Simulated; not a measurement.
Single-point calculation, with input and output: Pt₄C

The run: single-point calculation of Pt₄C (slab, 5 atoms in the cell). Method and program: DFT PBEsol, scalar-relativistic, plane waves, PAW, no spin polarisation.

The structure derives from an entry of the Crystallography Open Database. It belongs to a series of runs on one base structure; here: C lifted by +0.70 A from its best place. Figures and captions count atoms from 1; the log counts them from 0 in places.

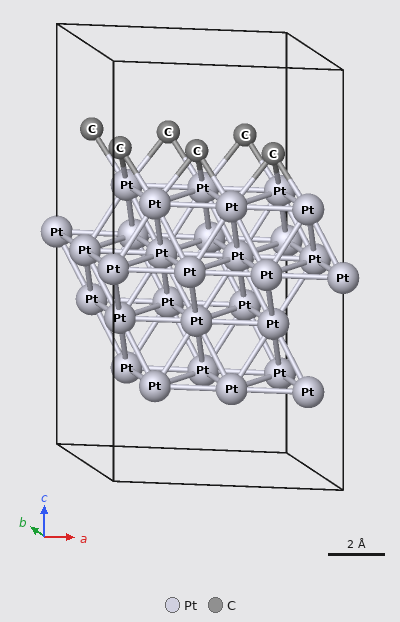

The structure (ball-and-stick view of the 3 × 2 repeat of the cell, with the vacuum cut short, seen slightly off an axis). An atom can appear more than once, as a periodic image. Near neighbours in the periodic cell (some may lie outside the picture): Pt has 9 Pt at 2.77 Å; Pt has 12 Pt at 2.75 to 2.77 Å; Pt has 3 C at 2.41 Å and 9 Pt at 2.77 Å; C has 3 Pt at 2.41 Å.

**The input**
```yaml
crystal:
  lattice:
    - [2.7704872829, 0.0, 0.0]
    - [-1.3852436415, 2.3993123679, 0.0]
    - [0.0, 0.0, 25.786280182]
  atoms:
    - { symbol: Pt, position: [0.6666666667, 0.3333333333, 0.329632655] }
    - { symbol: Pt, position: [0.3333333333, 0.6666666667, 0.4173573434] }
    - { symbol: Pt, position: [0.0, 0.0, 0.5040837653] }
    - { symbol: Pt, position: [0.6666666667, 0.3333333333, 0.592007596] }
    - { symbol: C, position: [1.3333333333, 0.6666666667, 0.6619161164] }
basis:
  ecutwfc: 420
kpoints:
  mp_grid: { grid: [12, 12, 1] }
hamiltonian:
  xc: pbesol
scf:
  occupations: { method: gaussian, width: 0.1 }
output:
  forces: true
  stress: true
  eigenvalues: true
  write_density: true
  write_potential: true
  elf: true
  volumetric_format: npy
efield:
  axis: 3
  dipole_correction: true
  ramp_width: 0.04
```

Machine: 2 threads of AMD EPYC 7571, 16 GiB of memory available, shared host.

Run as:
```bash
dft run input.yaml --threads 2 --pin off --max-ram 5120MiB --backend cpu --events-out ev --progress --plain --runs-dir out
```

**Output**
```
Engine: dft, x86_64-unknown-linux-gnu
Pseudopotentials: kind: paw
Pseudopotential: Pt, paw, valence charge 18, recommended cutoff 420 eV (normal), Pt.paw
Pseudopotential: C, paw, valence charge 4, recommended cutoff 420 eV (normal), C.paw
Functional definition: PBEsol
  exchange = pbesol_x
  correlation = pbesol_c
Crystal: 5 atoms, lattice volume = 171.408 Å³
Basis set: ecut = 420 eV, 3351 PW (Γ), exchange–correlation on 40×40×360 points (8 copies of the dense FFT grid, shifted against one another)
Bands: 46, of which v1, the nominal top of the filled ones, is band 38 counted from 1 (37 counted from 0)
Symmetry: 6 space group operations
Space group: P3m1 (ITA 156), of the structure as read, at distance tolerance 5.6e-5 Å
k-points: 19 of 144 (time reversal used)
Non-local potential: Pt, projectors of the file, l = 0: 3, l = 1: 2, l = 2: 2, l = 3: 1
Non-local potential: C, projectors of the file, l = 0: 2, l = 1: 2, l = 2: 1
PAW form: soft (Blöchl's): semilocal exchange-correlation on the pseudo side does not see the compensation charge
PAW frozen core: Pt, regenerated for the run's functional, and the local potential with it (the file was generated under x = pbe(κ = 0.804, μ = 0.2195149727645171), c = pbe(β = 0.06672455060314922))
PAW frozen core: C, regenerated for the run's functional, and the local potential with it (the file was generated under x = pbe(κ = 0.804, μ = 0.2195149727645171), c = pbe(β = 0.06672455060314922))
PAW one-centre angular grid: Pt, 590 points (default); XC on 64 Gauss nodes
PAW one-centre angular grid: C, 110 points (default); XC on 64 Gauss nodes
Initial density: superposition of atomic densities (neutral atoms: chi_scale 0, normalization atom), corrected by the library's trained network
Initial wavefunctions: pseudopotential atomic-orbital guess
Functional: x = pbesol(κ = 0.804, μ = 0.12345679012345678), c = pbesol(β = 0.046)
SCF iter   1: F=—  HF=-49776.600854 eV  |F-HF|=—  |Δ(HF+E_count)|=         —  Δρ=1.81e-2  dr2=1.19e1  ethr=1.77e-3  p=-0.057 e·Å  D=-5.98e-2 V/Å  ΔV_dip=1.54 eV  dr2_dipole=6.13e0  V_vac-E_F(+/−)=6.69/5.15 eV  ⟨swp⟩=8.8  Hψ=4095  notcnv=0  defer=3
efield: sawtooth ramp at fractional position 0.9758 (placed from the atoms, in the widest stretch of the axis that holds none; the zero of the levels goes with the place), width 0.0400; the density the first Hamiltonian is built on has a dipole p = -0.057 e·Å; the dipole correction subtracts the counter field D = -5.98e-2 V/Å, which shifts the + side's vacuum level by +1.54 eV against the − side's; the planar-averaged density in the ramp window peaks in size at 2.3e-5 e/Å³
preconditioner: auto → LDOS  [metal: Δε(μ)=0.010 eV  Ē_g=7.266 eV  σ=0.100 eV  W_gap=0.06  n_scr=18 (ndim 8)  ℏωp=18.8 eV  f_vac=0.548  D(μ)=5.59/eV (n_scr^D=18)  β→1.0]
SCF iter   2: F=—  HF=-49776.458861 eV  |F-HF|=—  |Δ(HF+E_count)|=   1.42e-1  Δρ=9.45e-3  dr2=4.39e-1  ethr=1.77e-3  p=-0.018 e·Å  D=-1.86e-2 V/Å  ΔV_dip=0.48 eV  dr2_dipole=1.56e-1  V_vac-E_F(+/−)=6.53/6.05 eV  ⟨swp⟩=2.1  Hψ=1122  notcnv=0  defer=39
SCF iter   3: F=—  HF=-49776.440242 eV  |F-HF|=—  |Δ(HF+E_count)|=   1.86e-2  Δρ=3.94e-3  dr2=2.28e-1  ethr=5.78e-4  p=-0.031 e·Å  D=-3.27e-2 V/Å  ΔV_dip=0.84 eV  dr2_dipole=9.73e-2  V_vac-E_F(+/−)=6.64/5.80 eV  ⟨swp⟩=2.0  Hψ=972  notcnv=0  defer=39
SCF iter   4: F=—  HF=-49776.436396 eV  |F-HF|=—  |Δ(HF+E_count)|=   3.85e-3  Δρ=1.59e-3  dr2=3.21e-2  ethr=3.00e-4  p=-0.029 e·Å  D=-3.06e-2 V/Å  ΔV_dip=0.79 eV  dr2_dipole=8.28e-3  V_vac-E_F(+/−)=6.66/5.87 eV  ⟨swp⟩=1.1  Hψ=838  notcnv=0  defer=39
SCF iter   5: F=—  HF=-49776.434930 eV  |F-HF|=—  |Δ(HF+E_count)|=   1.47e-3  Δρ=8.46e-4  dr2=6.92e-3  ethr=4.23e-5  p=-0.029 e·Å  D=-3.04e-2 V/Å  ΔV_dip=0.78 eV  dr2_dipole=1.19e-4  V_vac-E_F(+/−)=6.66/5.87 eV  ⟨swp⟩=1.8  Hψ=1077  notcnv=0  defer=39
SCF iter   6: F=—  HF=-49776.434779 eV  |F-HF|=—  |Δ(HF+E_count)|=   1.51e-4  Δρ=3.52e-4  dr2=7.52e-4  ethr=9.10e-6  p=-0.028 e·Å  D=-3.01e-2 V/Å  ΔV_dip=0.78 eV  dr2_dipole=3.18e-5  V_vac-E_F(+/−)=6.66/5.88 eV  ⟨swp⟩=1.5  Hψ=941  notcnv=0  defer=39
SCF iter   7: F=—  HF=-49776.434768 eV  |F-HF|=—  |Δ(HF+E_count)|=   1.06e-5  Δρ=1.32e-4  dr2=9.48e-5  ethr=9.90e-7  p=-0.029 e·Å  D=-3.03e-2 V/Å  ΔV_dip=0.78 eV  dr2_dipole=1.65e-5  V_vac-E_F(+/−)=6.66/5.88 eV  ⟨swp⟩=1.9  Hψ=1008  notcnv=0  defer=39
SCF iter   8: F=—  HF=-49776.434777 eV  |F-HF|=—  |Δ(HF+E_count)|=   8.68e-6  Δρ=7.94e-5  dr2=6.18e-5  ethr=1.25e-7  p=-0.029 e·Å  D=-3.02e-2 V/Å  ΔV_dip=0.78 eV  dr2_dipole=6.66e-6  V_vac-E_F(+/−)=6.66/5.88 eV  ⟨swp⟩=1.8  Hψ=1109  notcnv=0  defer=39
SCF iter   9: F=—  HF=-49776.434777 eV  |F-HF|=—  |Δ(HF+E_count)|=   7.19e-7  Δρ=4.24e-5  dr2=7.68e-6  ethr=8.13e-8  p=-0.029 e·Å  D=-3.01e-2 V/Å  ΔV_dip=0.78 eV  dr2_dipole=4.50e-7  V_vac-E_F(+/−)=6.66/5.88 eV  ⟨swp⟩=1.0  Hψ=835  notcnv=0  defer=39
SCF iter  10: F=—  HF=-49776.434778 eV  |F-HF|=—  |Δ(HF+E_count)|=   2.73e-7  Δρ=1.63e-5  dr2=1.55e-6  ethr=1.01e-8  p=-0.028 e·Å  D=-3.01e-2 V/Å  ΔV_dip=0.78 eV  dr2_dipole=1.39e-7  V_vac-E_F(+/−)=6.66/5.88 eV  ⟨swp⟩=1.8  Hψ=1068  notcnv=0  defer=39
SCF iter  11: F=—  HF=-49776.434778 eV  |F-HF|=—  |Δ(HF+E_count)|=   2.07e-7  Δρ=5.87e-6  dr2=2.77e-7  ethr=2.04e-9  p=-0.028 e·Å  D=-3.01e-2 V/Å  ΔV_dip=0.78 eV  dr2_dipole=2.70e-8  V_vac-E_F(+/−)=6.66/5.88 eV  ⟨swp⟩=1.6  Hψ=932  notcnv=0  defer=39
SCF iter  12: F=-49776.434778 eV  HF=-49776.434778 eV  |F-HF|=1.04e-8  |Δ(HF+E_count)|=   1.80e-7  Δρ=3.09e-6  dr2=2.99e-8  ethr=1.32e-10  p=-0.029 e·Å  D=-3.01e-2 V/Å  ΔV_dip=0.78 eV  dr2_dipole=1.04e-9  V_vac-E_F(+/−)=6.66/5.88 eV  ⟨swp⟩=19.8  Hψ=7379  notcnv=0
SCF 1 converged in 12 iterations: F = -49776.434778 eV  dr2 = 2.99e-8
  greatest PAW one-centre occupation: 1.000 electrons in one spin orbital (limit 2), on the Pt atom at site 3 (counted from 0), in its partial waves of l = 0
```

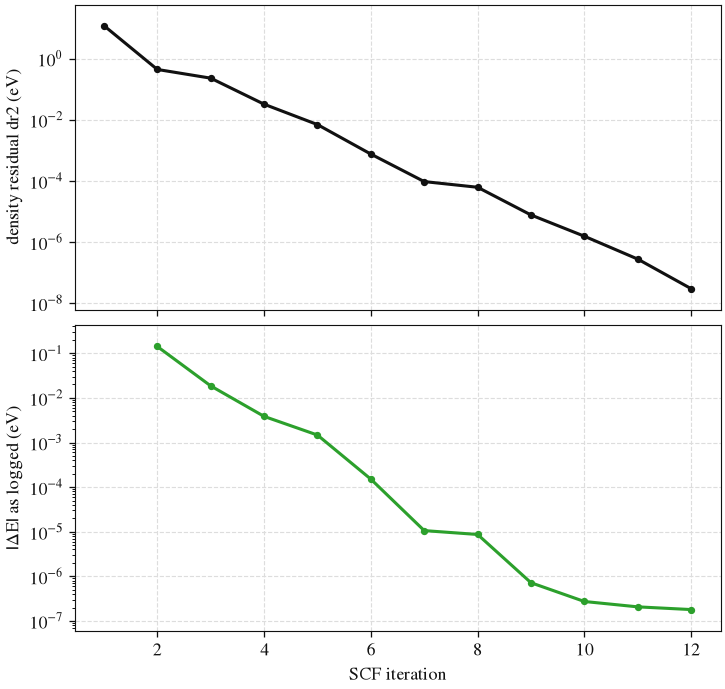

Convergence of the self-consistent field: density residual dr2 and size of the energy change against the SCF iteration. The residual falls at every step.

```
WARN: The output density's exchange-correlation potential varies sharply where the density is thin. Do not read a vacuum level from v_tot or v_xc, or from such a field of the output density. On a cell that repeats whose density bears no net charge and no dipole along the vacuum's axis use v_es (v_loc + v_h of the components); under efield.dipole_correction with no amplitude use v_es + v_field, which holds any external_charges[].barrier, or the levels of the report's work_function block, which leave it out; under a non-zero efield.amplitude the vacuum is tilted and has no level; on a cell that repeats and bears such a dipole with no correction it is tilted too, and efield.dipole_correction with no amplitude gives each side of its ramp a level where efield: is served; in a cell that repeats whose density bears a net charge (total_charge, or a fill off its count) it is curved and has none; of a slab under crystal.periodic whose density bears no net charge use v_es, which has a level on each side, short of where the two are joined; of another it falls or rises all the way out and has none; of a slab beside external_charges read slab_vacuum_level instead, which it has where they leave it neutral. The grid or the basis barely resolves most such structure, and the values can differ between equally converged runs; as a rule a tighter scf.convergence.dr2_threshold does not remove it. Where the density itself ripples (under the LDA too) a higher basis.ecutwfc lessens it. The files hold the spikes' plane waves up to the density's cutoff. Files: v_tot_of_output_density and the like, and their columns of v_z.tsv (output.write_potential); v_xc_of_output_density and the like, and their columns of v_comp_z.tsv (output.write_potential_components). Measured: with its Gaussian average of σ = 0.25 Å subtracted twice, the exchange-correlation potential is over 0.1 eV at 3 of the grid points where the equally averaged density (valence and model cores) is under 1e-3 e/Å³, and 0.107 eV at the most among them, at an averaged density of 3.4e-7 e/Å³. The input density's (outcome.potential() and, of a run that writes arrays, v_tot and v_xc) is over 0.1 eV, so measured, at 65 points of its own thin density, 0.121 eV at the most. See output.write_potential in the manual, Limitations
SCF converged after 12 iterations
Free energy (F): -49776.434778 eV
Harris-Foulkes:  -49776.434778 eV  (|F-HF|=1.04e-8)
Internal energy: -49776.389335 eV  (E = F + TS)
E sigma→0 (E₀):  -49776.412057 eV
Entropy (-TS):   -0.045443 eV (-9.089 meV/atom)
Fermi energy:    4.809763 eV
Dipole field:    D = -0.030137 V/Å  (p = -0.028547 e·Å, saw-weighted, corrected)
Work function:   Φ+ = 6.6587 eV   Φ− = 5.8816 eV
Levels:          The Fermi level and band energies are counted from a zero that moves with the ramp; work functions are not
--- Per-component energies (eV) ---
  E_band       = -1852.542820
  E_kinetic    = 2620.463713
  E_local      = -141187.989650  (includes V_loc(G=0)·N_el)
  E_nonlocal   = 840.201620
  E_hartree    = 69152.489438
  E_xc         = -1083.145839
  E_vxc        = -1261.048286  (∫ρ·V_xc dr)
  E_paw        = -37358.226376  (= ΣΔE_a)
  E_vpaw       = -1167.742576  (= ΣTr[D̂ρ^β])
  E_aug_tail   = 0.000753  (compensation charges beyond the density's cutoff)
  E_efield     = 0.000430  (sawtooth field / dipole correction)
  E_vefield    = -1.441240  (∫n·V_field dr)
  E_ewald      = 57238.647550
  E_core_change = 1.169025  (= ΣΔE_core)
  E_smearing   = -0.045443  (= −TS)
  E_closure    = -0.000000  (closes the sum)
  Σ components = -49776.434778   (vs F -49776.434778, Δ=0.00e0)
--- Forces (eV/Å), atoms counted from 1 ---
  atom   1  Pt     0.00000000    -0.00000000    -0.17482665
  atom   2  Pt     0.00000000    -0.00000000    -0.12624509
  atom   3  Pt     0.00000000     0.00000000    -0.09027004
  atom   4  Pt    -0.00000000     0.00000000     3.46699690
  atom   5  C      0.00000000    -0.00000000    -3.07565821
  max |Σ_I F_I| component: 3.09e-6 eV/Å
--- Stress (GPa, compression-positive) ---
       -3.949810       0.000000      -0.000000
        0.000000      -3.949810       0.000000
       -0.000000       0.000000      -3.353778
  P = ⅓ Tr σ = -3.7511 GPa (-37.511 kbar)
--- Band table (eV; the first three rows and the last of 19) ---
  k-point 0: bands = ["-94.2210", "-93.7614", "-93.6828", "-93.2316", "-48.5126", "-48.1617", "-48.1617", "-48.0332", "-47.7867", "-47.7867", "-47.7831", "-47.6858", "-47.6858", "-47.3299", "-47.3299", "-47.1720", "-7.2573", "-4.9052", "-3.4790", "-2.6487", "-2.3737", "0.6576", "0.7876", "0.7876", "1.0149", "1.0206", "1.0206", "1.2120", "1.2120", "1.7108", "1.7108", "1.8718", "2.8449", "2.8449", "3.2087", "3.2570", "3.2570", "3.9038", "3.9038", "4.7276", "4.7276", "4.9811", "8.2341", "8.2341", "10.4312", "10.9059"]
  k-point 1: bands = ["-94.2195", "-93.7598", "-93.6814", "-93.2301", "-48.5084", "-48.1878", "-48.1679", "-48.0273", "-47.8170", "-47.7931", "-47.7791", "-47.7086", "-47.6916", "-47.3542", "-47.3360", "-47.1696", "-7.1037", "-4.6740", "-3.2573", "-2.4331", "-2.1375", "0.4582", "0.6026", "0.7902", "0.9593", "1.0706", "1.1712", "1.1790", "1.3819", "1.5435", "1.7635", "1.8722", "2.4959", "2.7177", "2.9997", "3.2561", "3.4442", "3.8421", "3.9131", "4.5925", "4.7395", "6.1336", "7.8205", "8.1718", "10.5653", "11.0839"]
  k-point 2: bands = ["-94.2154", "-93.7556", "-93.6774", "-93.2260", "-48.4969", "-48.2574", "-48.1848", "-48.0143", "-47.8823", "-47.8106", "-47.7985", "-47.7558", "-47.7075", "-47.4196", "-47.3523", "-47.1634", "-6.6722", "-4.0322", "-2.6778", "-1.8749", "-1.5273", "0.0010", "0.2451", "0.4733", "0.6707", "1.0381", "1.3605", "1.4048", "1.5784", "1.5925", "1.8702", "2.1535", "2.2207", "2.6284", "2.7499", "3.1919", "3.2584", "3.9211", "4.0704", "4.7657", "5.4454", "6.8911", "7.5189", "8.0054", "10.8656", "11.5765"]
  k-point 18: bands = ["-94.1957", "-93.7350", "-93.6585", "-93.2064", "-48.4453", "-48.4253", "-48.4212", "-48.0634", "-48.0456", "-47.9937", "-47.9367", "-47.8278", "-47.8274", "-47.5825", "-47.5688", "-47.1351", "-3.9495", "-1.0345", "-0.8671", "-0.8536", "-0.3963", "-0.2720", "-0.2162", "0.0134", "0.2227", "0.7061", "1.0382", "1.6486", "1.8166", "1.8927", "1.9075", "2.7927", "2.8642", "3.1663", "4.1486", "4.3657", "4.5423", "4.8121", "4.9886", "7.1384", "9.5787", "9.7359", "9.8398", "10.6394", "11.6966", "11.9045"]
```

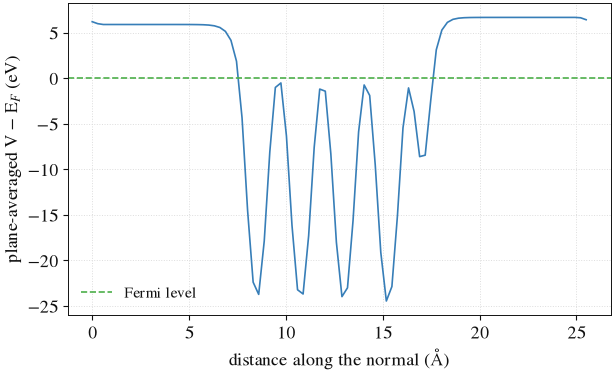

Plane average of the electrostatic potential energy of an electron across the cell, from the Fermi level. The vacuum level lies 6.66 eV above the Fermi level on the upper side and 5.88 eV on the lower.

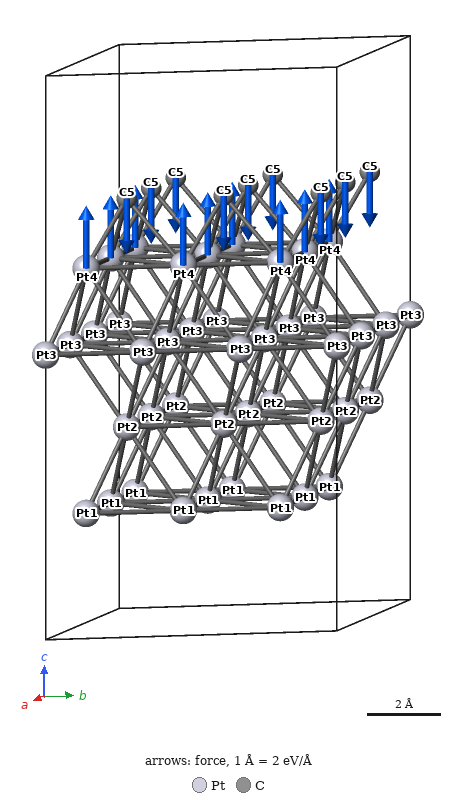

Forces on the atoms as blue arrows (ball-and-stick view of the 3 × 3 repeat of the cell, with the vacuum cut short, seen slightly off an axis; atoms are numbered from 1 in the order of the input); the smallest are left out. The largest act on Pt4 (3.47 eV/Å); C5 (3.08 eV/Å). The geometry is not a stationary point of this energy.

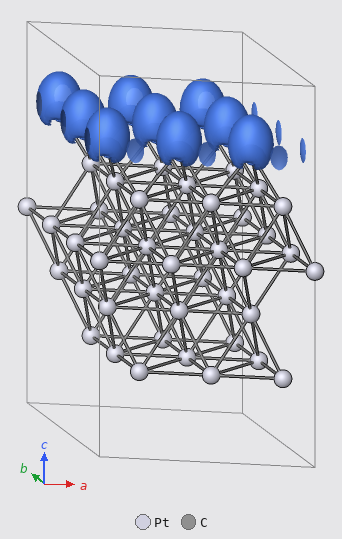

Isosurface of the electron localisation function at 0.75 (blue), seen slightly off an axis. Only the valence region is drawn (cores and ρ < 0.01 e/Å³ removed). Sticks mark near contacts. Along the contacts the grid gives the following. Pt–C (2.41 Å): the ELF peaks at about 0.75 in the valence shell of C, 0.7 Å from its nucleus, and drops to about 0.30 between the two atoms. Pt–Pt (2.75 Å): the ELF is about 0.30 at the midpoint (no localised pair between them). The fields are those of the smooth PAW valence density.

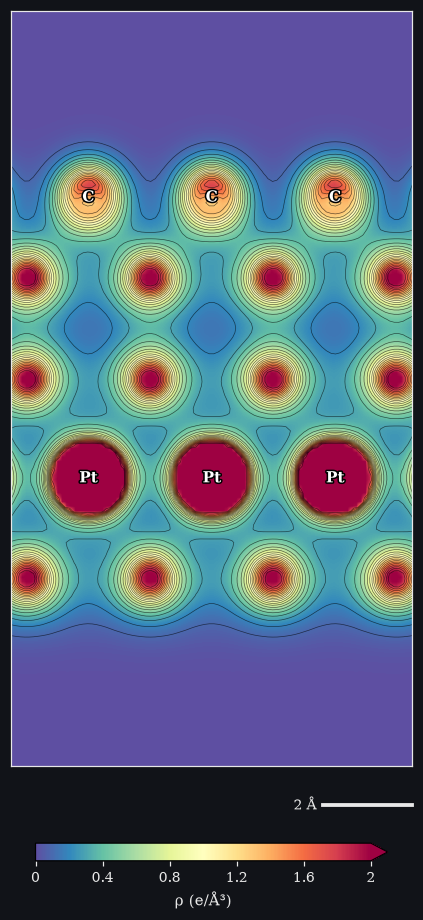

Valence charge density (pseudo) on the (11̄0) plane of the calculation cell, a cut from vacuum to vacuum. Pt–Pt (2.77 Å): ρ is about 0.38 e/Å³ halfway. The density dies away to nearly zero in the vacuum.

**Results in brief**

- outcome: converged
- electrons treated: 76
- free energy: −49776.4348 eV
- work function, top face: 6.66 eV
- work function, bottom face: 5.88 eV
- Fermi energy: 4.810 eV
- gap on the k-point mesh: none (metallic)
- work function (upper face): 6.66 eV
- largest force (length of the vector): 3.467 eV/Å
- wall time: 24 s (CPU time 47 s)
- peak memory: 0.51 GiB

Warnings of the run: the exchange-correlation potential is rough where the density is thin. Spin–orbit coupling is left out, which matters for Pt.
